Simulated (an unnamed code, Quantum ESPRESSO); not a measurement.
# Pb: phonons from the unnamed code and Quantum ESPRESSO

Pb (space group P6₃/mmc, No. 194), with a = 3.416 Å and c = 5.724 Å. All runs use LDA.

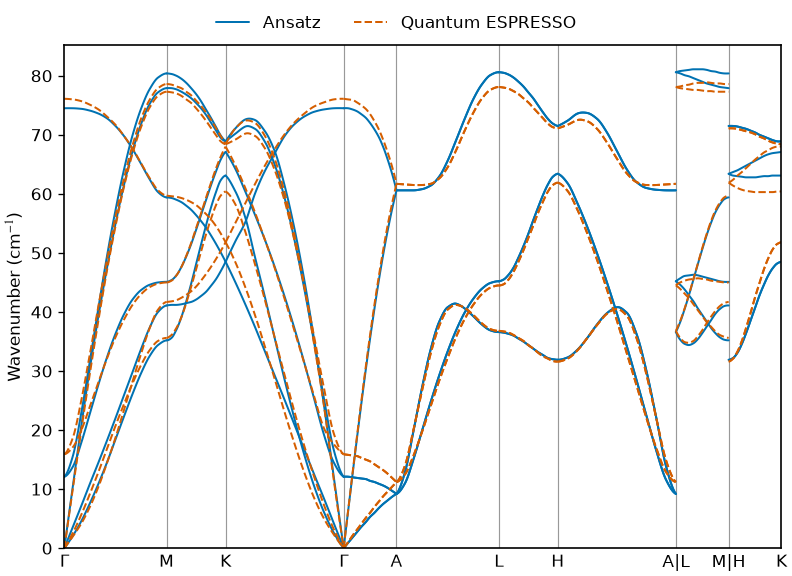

```
branch at K  unnamed (cm⁻¹)  Quantum ESPRESSO (cm⁻¹)
          1           48.5                     51.8
          2           48.5                     51.8
          3           63.1                     60.4
          4           67.1                     68.0
          5           68.9                     68.4
          6           68.9                     68.4
```

The largest difference at the labelled points that lie on all the meshes is 3.8 cm⁻¹, at Γ between the unnamed code and Quantum ESPRESSO: 4.7 % of the highest frequency. Besides the program, at least the pseudopotentials, the smearing and the cutoffs differ between the runs.

Pb normally takes another structure (Fm3̄m).

The underlying crystal structure is not the ambient form of Pb, or its cell was measured under non-ambient conditions.

Unless a measurement is named, the values are calculated.

Wall times in the study that this comes from, which may hold more runs than are used here (LDA, Pb, 2 atoms, k-mesh 12×12×8, q-mesh 3×3×2), on shared hosts:

| program | run | cutoff | hardware | wall time |
| --- | --- | --- | --- | --- |
| unnamed code | DFPT phonons | 420 eV | 2 threads of Intel Xeon Platinum 8488C (Sapphire Rapids) | 2.3 min |

Each time is that of one step. Some steps read the files of earlier runs, which need not all be listed here.

[This study's Quantum ESPRESSO runs used version 7.5.]
